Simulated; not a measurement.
# Phonons of CuCl (P6_3mc) against volume

Does CuCl (P6_3mc) expand much on heating, by its phonons?

Program: an electronic-structure code. Level of theory: DFT PBEsol, scalar-relativistic, plane waves, PAW; PAW set soft_1. Results are calculated unless marked as measured.

**1. The starting structure**

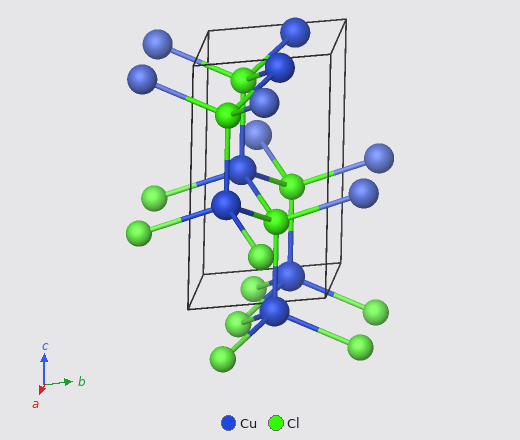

The starting structure, seen slightly off an axis (copper blue, chlorine green). 2×1×1 cells are drawn. Some periodic images of atoms are drawn too.

**2. Response at finite wavevector**

The cell comes from relaxations at this level that are not shown. Stability and thermal properties need the whole zone. Linear response on a 2×2×2 q mesh gives force constants as far as a supercell of that size would, and the tensors from the zone-centre run are typed in so that the long-range dipole term is interpolated apart.

The input, input.yaml:

```yaml
crystal:
  lattice:
    - [3.716761596, 0.0, 0.0]
    - [-1.858380798, 3.2188099619, 0.0]
    - [0.0, 0.0, 6.1833216821]
  atoms:
    - { symbol: Cu, position: [0.3333333333, 0.6666666667, 0.0086890026] }
    - { symbol: Cu, position: [0.6666666667, 0.3333333333, 0.5086890026] }
    - { symbol: Cl, position: [0.3333333333, 0.6666666667, 0.3763109974] }
    - { symbol: Cl, position: [0.6666666667, 0.3333333333, 0.8763109974] }
kpoints:
  mp_grid: { grid: [12, 12, 6] }
hamiltonian:
  xc: pbesol
  pseudopotentials: { kind: paw, paw: { folder: soft_1 }, xc_functional: pbe }
scf:
  occupations: { method: fixed }
output:
  eigenvalues: true
phonons:
  method: dfpt
  qmesh: [2, 2, 2]
  temperatures: { t_max: 1000, t_step: 50 }
  qpath:
    path:
      - [[0.0, 0.0, 0.0], [0.5, 0.0, 0.0], [0.33333333, 0.33333333, 0.0], [0.0, 0.0, 0.0], [0.0, 0.0, 0.5], [0.5, 0.0, 0.5], [0.33333333, 0.33333333, 0.5], [0.0, 0.0, 0.5]]
      - [[0.5, 0.0, 0.5], [0.5, 0.0, 0.0]]
      - [[0.33333333, 0.33333333, 0.5], [0.33333333, 0.33333333, 0.0]]
    npoints: 10
  non_analytic_term:
    high_frequency_dielectric_tensor: [[5.3564, 0.0, 0.0], [0.0, 5.3564, 0.0], [0.0, 0.0, 5.6475]]
    born_effective_charges:
      - { species: Cu, tensor: [[1.0048, 0.0, 0.0], [0.0, 1.0048, 0.0], [0.0, 0.0, 1.0602]] }
      - { species: Cu, tensor: [[1.0048, 0.0, 0.0], [0.0, 1.0048, 0.0], [0.0, 0.0, 1.0602]] }
      - { species: Cl, tensor: [[-1.0048, 0.0, 0.0], [0.0, -1.0048, 0.0], [0.0, 0.0, -1.0602]] }
      - { species: Cl, tensor: [[-1.0048, 0.0, 0.0], [0.0, -1.0048, 0.0], [0.0, 0.0, -1.0602]] }
    source: "zone-centre run at this cell"
```

Launch:

```sh
> dft run input.yaml --threads 4 --pin off --max-ram 10240MiB --backend cpu --events-out ev --progress --plain --runs-dir out
```

Numbers of over 12 decimals in the logs are rounded to 6 here.

Output:

```text
Warning: phonons: the dynamical matrix that this run interpolates holds no multipole term above the dipole-dipole one, and a site of this crystal is no centre of inversion, so its interpolated transverse optical and acoustic branches and sound speeds can stay off near Gamma, and the density of states and the thermodynamics with them. What a run solves at a wave vector of phonons.qpoints, Gamma apart, where the deck admits one, is free of this, and under fd what a larger phonons.supercell samples
Engine: dft, aarch64-unknown-linux-gnu
Pseudopotentials: kind: paw
Pseudopotential: Cu, paw, valence charge 19, recommended cutoff 420 eV (normal), soft_1/Cu.paw
Pseudopotential: Cl, paw, valence charge 7, recommended cutoff 420 eV (normal), soft_1/Cl.paw
Functional definition: PBEsol
  exchange = pbesol_x
  correlation = pbesol_c
Crystal: 4 atoms, lattice volume = 73.974 Å³
Basis set: ecut = 420 eV, 1425 PW (Γ), exchange–correlation on 50×50×96 points (8 copies of the dense FFT grid, shifted against one another)
Bands: 32, of which v1, the nominal top of the filled ones, is band 26 counted from 1 (25 counted from 0)
Symmetry: 12 space group operations
k-points: 76 of 864 (time reversal used)
Non-local potential: Cu, projectors of the file, l = 0: 3, l = 1: 2, l = 2: 3, l = 3: 1
Non-local potential: Cl, projectors of the file, l = 0: 2, l = 1: 2, l = 2: 1
PAW form: soft (Blöchl's): semilocal exchange-correlation on the pseudo side does not see the compensation charge
PAW frozen core: Cu, regenerated for the run's functional, and the local potential with it (the file was generated under x = pbe(κ = 0.804, μ = 0.219515), c = pbe(β = 0.066725))
PAW frozen core: Cl, regenerated for the run's functional, and the local potential with it (the file was generated under x = pbe(κ = 0.804, μ = 0.219515), c = pbe(β = 0.066725))
PAW one-centre angular grid: Cu, 590 points (default); XC on 64 Gauss nodes
PAW one-centre angular grid: Cl, 110 points (default); XC on 64 Gauss nodes
Initial density: superposition of atomic densities (chi_scale 0.1, normalization cell, long waves kept (reshape's long-wave potential 0.00 eV rms))
Initial wavefunctions: pseudopotential atomic-orbital guess
Functional: x = pbesol(κ = 0.804, μ = 0.123457), c = pbesol(β = 0.046)
SCF iter   1: F=—  HF=-15302.089425 eV  |F-HF|=—  |Δ(HF+E_count)|=         —  Δρ=9.44e-2  dr2=5.79e0  ethr=3.10e-3  ⟨swp⟩=5.2  Hψ=9093  notcnv=0  defer=298
preconditioner: auto → Resta (q_TF=auto, 2.573 Å⁻¹)  ε∞=6.7  [insulator: Δε(μ)=1.725 eV  Ē_g=10.859 eV  n_scr=22 (ndim 8)  ℏωp=25.9 eV  f_vac=0.068  ε∞_Penn≈6.7]
SCF iter   2: F=—  HF=-15300.990119 eV  |F-HF|=—  |Δ(HF+E_count)|=    1.10e0  Δρ=6.08e-2  dr2=1.03e0  ethr=3.10e-3  ⟨swp⟩=3.0  Hψ=5485  notcnv=0  defer=295
SCF iter   3: F=—  HF=-15300.624594 eV  |F-HF|=—  |Δ(HF+E_count)|=   3.66e-1  Δρ=1.70e-2  dr2=2.92e-1  ethr=1.99e-3  ⟨swp⟩=2.0  Hψ=5044  notcnv=0  defer=277
SCF iter   4: F=—  HF=-15300.604574 eV  |F-HF|=—  |Δ(HF+E_count)|=   2.00e-2  Δρ=1.10e-2  dr2=3.30e-2  ethr=5.62e-4  ⟨swp⟩=2.5  Hψ=3911  notcnv=0  defer=301
SCF iter   5: F=—  HF=-15300.646653 eV  |F-HF|=—  |Δ(HF+E_count)|=   4.21e-2  Δρ=4.71e-3  dr2=1.86e-2  ethr=6.34e-5  ⟨swp⟩=2.2  Hψ=3681  notcnv=0  defer=302
SCF iter   6: F=—  HF=-15300.644089 eV  |F-HF|=—  |Δ(HF+E_count)|=   2.56e-3  Δρ=3.08e-3  dr2=5.43e-3  ethr=3.57e-5  ⟨swp⟩=2.0  Hψ=3188  notcnv=0  defer=302
SCF iter   7: F=—  HF=-15300.643324 eV  |F-HF|=—  |Δ(HF+E_count)|=   7.65e-4  Δρ=4.33e-4  dr2=9.33e-5  ethr=1.04e-5  ⟨swp⟩=2.0  Hψ=3203  notcnv=0  defer=302
SCF iter   8: F=—  HF=-15300.643361 eV  |F-HF|=—  |Δ(HF+E_count)|=   3.65e-5  Δρ=7.94e-5  dr2=4.00e-6  ethr=1.79e-7  ⟨swp⟩=2.0  Hψ=3506  notcnv=0  defer=293
SCF iter   9: F=—  HF=-15300.643361 eV  |F-HF|=—  |Δ(HF+E_count)|=   1.50e-8  Δρ=1.47e-5  dr2=1.94e-7  ethr=7.69e-9  ⟨swp⟩=2.0  Hψ=3614  notcnv=0  defer=144
SCF iter  10: F=—  HF=-15300.643361 eV  |F-HF|=—  |Δ(HF+E_count)|=   1.11e-7  Δρ=4.96e-6  dr2=1.83e-8  ethr=3.73e-10  ⟨swp⟩=2.0  Hψ=3471  notcnv=0  defer=144
SCF iter  11: F=—  HF=-15300.643361 eV  |F-HF|=—  |Δ(HF+E_count)|=   1.17e-8  Δρ=6.09e-7  dr2=3.97e-10  ethr=3.52e-11  ⟨swp⟩=2.0  Hψ=3491  notcnv=0  defer=144
SCF iter  12: F=—  HF=-15300.643361 eV  |F-HF|=—  |Δ(HF+E_count)|=  4.31e-10  Δρ=1.40e-7  dr2=1.59e-11  ethr=1.00e-12  ⟨swp⟩=2.0  Hψ=3484  notcnv=0  defer=144
SCF iter  13: F=-15300.643361 eV  HF=-15300.643361 eV  |F-HF|=1.82e-12  |Δ(HF+E_count)|=  2.73e-11  Δρ=3.16e-8  dr2=8.70e-13  ethr=1.00e-12  ⟨swp⟩=13.0  Hψ=15767  notcnv=0
SCF 1 converged in 13 iterations: F = -15300.643361 eV  dr2 = 8.70e-13
  greatest PAW one-centre occupation: 1.000 electrons in one spin orbital (limit 2), on the Cu atom at site 1 (counted from 0), in its partial waves of l = 0
NSCF: frozen V_eff on 76 k-points
NSCF: frozen V_eff on 242 k-points
DFPT response loops at q = (0, 0, 0) (fractional): preconditioner auto → Resta (q_TF=auto, 2.573 Å⁻¹)  ε∞=10.0 (no band partly filled); β = 1.00, the filter's whole step (`scf.mixing.beta` (0.50) is not read by the response loops at its default; to damp them type it under 1.00, their step now; it binds the ground state too); Broyden in place of MSR1
NSCF: frozen V_eff on 484 k-points
DFPT response loops at q = (0, 0, -0.5) (fractional): mixed as the last ones told, above
NSCF: frozen V_eff on 484 k-points
DFPT response loops at q = (0, -0.5, 0) (fractional): mixed as the last ones told, above
NSCF: frozen V_eff on 484 k-points
DFPT response loops at q = (0, -0.5, -0.5) (fractional): mixed as the last ones told, above
SCF converged after 13 iterations
Free energy (F): -15300.643361 eV
Harris-Foulkes:  -15300.643361 eV  (|F-HF|=1.82e-12)
Internal energy: -15300.643361 eV  (E = F + TS)
E sigma→0 (E₀):  -15300.643361 eV
Fermi energy:    8.033472 eV
--- Per-component energies (eV) ---
  E_band       = -1013.004211
  E_kinetic    = 827.309252
  E_local      = -12417.864859  (includes V_loc(G=0)·N_el)
  E_nonlocal   = 1877.048880
  E_hartree    = 5312.867660
  E_xc         = -345.842214
  E_vxc        = -404.640650  (∫ρ·V_xc dr)
  E_paw        = -4860.250285  (= ΣΔE_a)
  E_vpaw       = -1520.594141  (= ΣTr[D̂ρ^β])
  E_aug_tail   = 0.002023  (compensation charges beyond the density's cutoff)
  E_ewald      = -5694.483088
  E_core_change = 0.569270  (= ΣΔE_core)
  E_smearing   = -0.000000  (= −TS)
  E_closure    = -0.000000  (closes the sum)
  Σ components = -15300.643361   (vs F -15300.643361, Δ=0.00e0)
--- Band table (eV; the first three rows and the last of 76) ---
  k-point 0: bands = [... 22 lower, 7.3416, 7.9700, 8.0335, 8.0335, 8.6302, 10.9206, 14.5873, 14.6898, ... 2 higher]
  k-point 1: bands = [... 22 lower, 7.3792, 7.7190, 7.9803, 7.9803, 9.0424, 10.8960, 14.3721, 14.7115, ... 2 higher]
  k-point 2: bands = [... 22 lower, 7.4901, 7.4901, 7.8393, 7.8393, 9.7618, 10.7732, 13.9941, 14.2413, ... 2 higher]
  k-point 75: bands = [... 22 lower, 6.6989, 6.6989, 7.0943, 7.0943, 12.4772, 12.4772, 13.5367, 13.5367, ... 2 higher]
--- Phonons (Γ-DFPT): 4 representative perturbations + reference (Σ response iterations 14) ---
  ASR residual: 1.976e-5 → 0.000e0 eV/Å²; symmetrization residual: 1.601e-6 eV/Å²
  ASR residual per site (eV/Å²): 1.18e-5 1.18e-5 1.98e-5 1.98e-5
  Γ frequencies (cm⁻¹): 0.00 0.00 0.00 36.46 36.46 120.58 167.26 167.26 184.64 196.58 196.58 274.29
--- Phonons (arbitrary-q DFPT): 4 irreducible q on the 2×2×2 mesh ---
  q = [0.0000, 0.0000, 0.0000] (star 1, of the zone-centre solve; hermiticity 5.24e-7, symmetrization 3.35e-13): -0.00 -0.00 0.00 36.46 36.46 120.58 167.26 167.26 184.64 196.58 196.58 274.29
  q = [0.0000, 0.0000, -0.5000] (star 1, 4 solved perturbations in 684 linear systems a pass and spin channel, the states on 242 of 864 k-point pairs; hermiticity 1.48e-6, symmetrization 2.43e-12): 30.98 30.98 30.98 30.98 99.08 99.08 182.64 182.64 182.64 182.64 243.18 243.18
  q = [0.0000, -0.5000, 0.0000] (star 3, 6 solved perturbations on 242 of 864 k-point pairs; hermiticity 9.51e-7, symmetrization 3.90e-12): 32.78 44.53 47.40 54.39 109.13 125.63 199.39 225.02 230.11 249.06 249.17 262.78
  q = [0.0000, -0.5000, -0.5000] (star 3, 6 solved perturbations on 242 of 864 k-point pairs; hermiticity 8.55e-7, symmetrization 3.95e-12): 41.85 41.85 43.30 43.30 119.72 119.72 215.74 215.74 231.40 231.40 259.82 259.82
  sum rule: each row above includes the acoustic sum rule's correction from the zone centre's row sums; it moved no ω² by more than (0.39 cm⁻¹)²
  mesh force constants: q→R imaginary residual 4.62e-18; ASR residual 1.976e-5 → 0.000e0 eV/Å²; symmetrization residual 6.217e-15 eV/Å²
  interpolated dispersion: 94 rows × 12 modes
  density of states and harmonic sums: on the 20×20×10 q-mesh, interpolated from the force constants of a 2×2×2 supercell (with the dipole–dipole term of supplied tensors)
  largest difference from the sums on the solved wave vectors: F 7.00e-2 eV, S 1.02e-4 and C_V 3.22e-5 eV/K
  zero-point energy: 0.109397 eV/cell   skipped modes (ω ≤ 0): 3   left out of the sums: 6.25e-5 of the cell's modes: C_V's classical limit lies that fraction below 3 k_B per atom; for a crystal, a wire or a layer, F and S can be off by more, and a phonons.interpolated_qmesh denser along its periods is the remedy for the sampling
```

Run time: 5.4 min. Hardware: 4 threads of Arm Neoverse V1, shared host; peak memory 1.5 GiB; 21 min of CPU time.

In the SCF lines HF is the Harris–Foulkes energy and dr2 the Hartree energy of the density residual, in eV; the loop may stop once dr2 is under the threshold and the program's other checks hold. Hψ counts applications of the Hamiltonian.

Numbers from this step:

- gap on the k-mesh: 0.5967 eV
- volume per atom: 18.49 Å³
- sum-rule residual before enforcement: 1.98e-5 eV/Å²
- lowest frequency on the path: 0 cm⁻¹
- point group: 6mm
- highest frequency on the path or at a solved wavevector: 274.3 cm⁻¹
- highest optical mode at the zone centre (no LO-TO term): 274.3 cm⁻¹
- lowest optical zone-centre mode: 36.46 cm⁻¹
- lowest mode on the q mesh (acoustic modes at Γ apart): 30.98 cm⁻¹

Frequencies (cm⁻¹) solved at each irreducible wavevector; negative means imaginary. Frequencies by wavevector, by row:

```csv
q in reciprocal lattice units,star,mode 1,mode 2,mode 3,mode 4,mode 10,mode 11,mode 12
0 0 0,1,0,0,0,36.5,196.6,196.6,274.3
0 0 -0.5,1,31,31,31,31,182.6,243.2,243.2
0 -0.5 0,3,32.8,44.5,47.4,54.4,249.1,249.2,262.8
0 -0.5 -0.5,3,41.9,41.9,43.3,43.3,231.4,259.8,259.8
```

Symmetry leaves 4 wavevectors to solve. The lowest mode among them, the acoustic zeros apart, lies at q = (0, 0, -0.5) and is real, 31.0 cm⁻¹.

**3. Relaxing at another volume, volume ratio 0.97**

The volume is scaled by 0.97 and held, while shape and atoms relax as far as symmetry allows. The modes can then be followed against volume.

input.yaml, the sections that differ from step 2:

```yaml
crystal:
  lattice:
    - [3.6792159826, 0.0, 0.0]
    - [-1.8396079913, 3.1862945069, 0.0]
    - [0.0, 0.0, 6.1208596168]
  atoms:
    - { symbol: Cu, position: [0.3333333333, 0.6666666667, 0.0086890026] }
    - { symbol: Cu, position: [0.6666666667, 0.3333333333, 0.5086890026] }
    - { symbol: Cl, position: [0.3333333333, 0.6666666667, 0.3763109974] }
    - { symbol: Cl, position: [0.6666666667, 0.3333333333, 0.8763109974] }
output:
  forces: true
  stress: true
  eigenvalues: true
relax:
  adjacent_minimum: "off"
  f_tol: 0.001
  max_steps: 60
  cell: { stress_tol: 0.01, fix: [volume] }
# kpoints, hamiltonian, scf: as in step 2
# phonons: removed
```

Output:

```text
[...]
Crystal: 4 atoms, lattice volume = 71.755 Å³
Basis set: ecut = 420 eV, 1401 PW (Γ), exchange–correlation on 50×50×90 points (8 copies of the dense FFT grid, shifted against one another)
Bands: 32, of which v1, the nominal top of the filled ones, is band 26 counted from 1 (25 counted from 0)
Symmetry: 12 space group operations
[...]
k-points: 76 of 864 (time reversal used)
[...]
cell:  # Å, volume = 71.7552 Å³
    - [3.670265, 3.3207184539670893e-19, 0]
    - [-1.835132, 3.178542, 0]
    - [0, 0, 6.150752]
  atoms:
    - { symbol: Cu, position: [0.333333, 0.666667, 0.00987968] }
    - { symbol: Cu, position: [0.666667, 0.333333, 0.509880] }
    - { symbol: Cl, position: [0.333333, 0.666667, 0.375120] }
    - { symbol: Cl, position: [0.666667, 0.333333, 0.875120] }
[key lines of the parts left out:]
SCF converged after 9 iterations
Free energy (F): -15300.629801 eV
Fermi energy:    8.462429 eV
P = ⅓ Tr σ = 2.0195 GPa (20.195 kbar)
```

Elapsed: 31 s, on 4 threads; peak memory 0.45 GiB.

Step by step:

```csv
step,energy less that of the first step (eV),largest force component (eV/Å),pressure (GPa),volume (Å³)
1,0.0000,0.0024,2.06,71.76
2,-0.0001,0.0065,2.05,71.76
3,-0.0002,0.0125,2.03,71.76
4,-0.0003,0.0002,2.02,71.76
5,-0.0003,0.0000,2.02,71.76
6*,-0.0003,0.0001,2.02,71.76
```

Relaxation steps marked * repeat the geometry before them on a plane-wave basis chosen anew for their cell, so energy and pressure can jump there.

The run keeps the 12 symmetry operations that it works with, so distortions that break them were not tested.

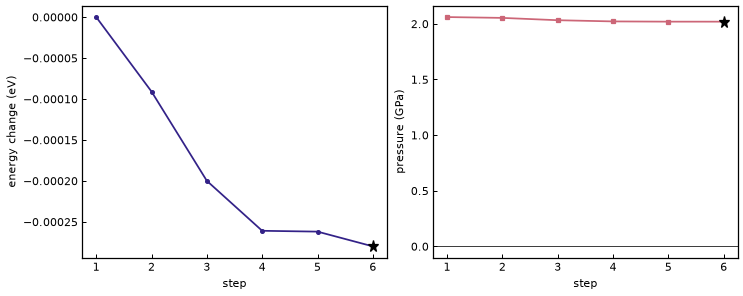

Energy and pressure along the relaxation. Stars mark steps on a basis chosen anew.

```csv
"conventional cell, symmetrised",before,after,change
a (Å),3.679,3.670,-0.2 %
b (Å),3.679,3.670,-0.2 %
c (Å),6.121,6.151,+0.5 %
volume (Å³/atom),17.94,17.94,+0.0 %
```

The relaxed structure:

```xyz
4
Lattice="3.6703 0.0000 0.0000 -1.8351 3.1785 0.0000 0.0000 0.0000 6.1508" Properties=species:S:1:pos:R:3 pbc="T T T"
Cu    0.0000    2.1190    0.0608
Cu    1.8351    1.0595    3.1361
Cl    0.0000    2.1190    2.3073
Cl    1.8351    1.0595    5.3826
```

Numbers from this step:

```yaml
pressure: 2.019 GPa
gap_on_the_k_mesh: 0.6675 eV
volume_per_atom: 17.94 Å³
direct_gap_on_mesh: 0.6675 eV
```

The cell grew by 0.0 % in volume. From the first step to the last the energy fell by 0.000 eV, across changes of basis, and the largest move was 0.007 Å (Cl4 and 3 other atoms alike).

[end of part 1 of 2]

[Logs are printed without paths, hosts, clocks, repeated set-up lines and the standing remarks that a program may print on its own settings, such as how far it seeks lower states.]

[Hosts, paths, dates, database ids (printed as entryN), source tags and the programs' standing remarks are cut or masked in the printed files.]
